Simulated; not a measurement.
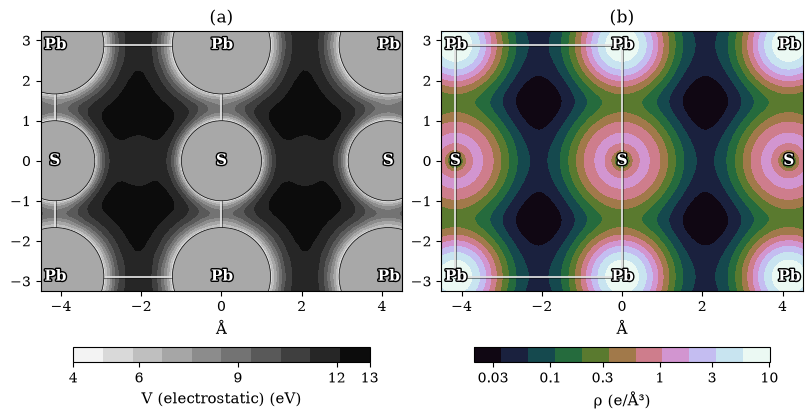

Figure 1: PbS. (a) electrostatic potential energy of an electron; (b) valence electron density on the (100) plane of the calculation cell. Grey discs cover the atomic cores in the potential map.

Space group I4/mmm; a structure from a database of computed crystals, not necessarily the ambient phase.

These are results of DFT LDA, plane waves, PAW, not measurements.

Core electrons are frozen (PAW), and the valence fields are smoothed inside the atomic spheres.

```yaml
crystal:
  lattice:
    - [8.31052, 0.00000, 0.00000]
    - [0.00000, 4.15514, 0.00000]
    - [0.00000, 0.00000, 5.77562]
  atoms:
    - { symbol: Pb, position: [0.12481, 0.75000, 0.75004] }
    - { symbol: Pb, position: [0.62481, 0.75000, 0.74996] }
    - { symbol: Pb, position: [0.87519, 0.25000, 0.24996] }
    - { symbol: Pb, position: [0.37519, 0.25000, 0.25004] }
    - { symbol: S, position: [0.87510, 0.25000, 0.75003] }
    - { symbol: S, position: [0.37510, 0.25000, 0.74997] }
    - { symbol: S, position: [0.12490, 0.75000, 0.24997] }
    - { symbol: S, position: [0.62490, 0.75000, 0.25003] }
```

Q: Read the bonding off the picture.

A: The section cuts through Pb and S sites. Pb–S (2.89 Å): ρ is about 0.26 e/Å³ halfway. Between the atoms the lowest density in this plane is 0.02 e/Å³. Outside the cores the potential energy rises away from the atoms and is highest about 2.5 Å from the nearest atoms; its zero is arbitrary.

Timing: the run behind this (8 atoms in its input) took 45 s of wall time on one thread of Arm Neoverse V1. The host was shared with other jobs. The program was a development build.
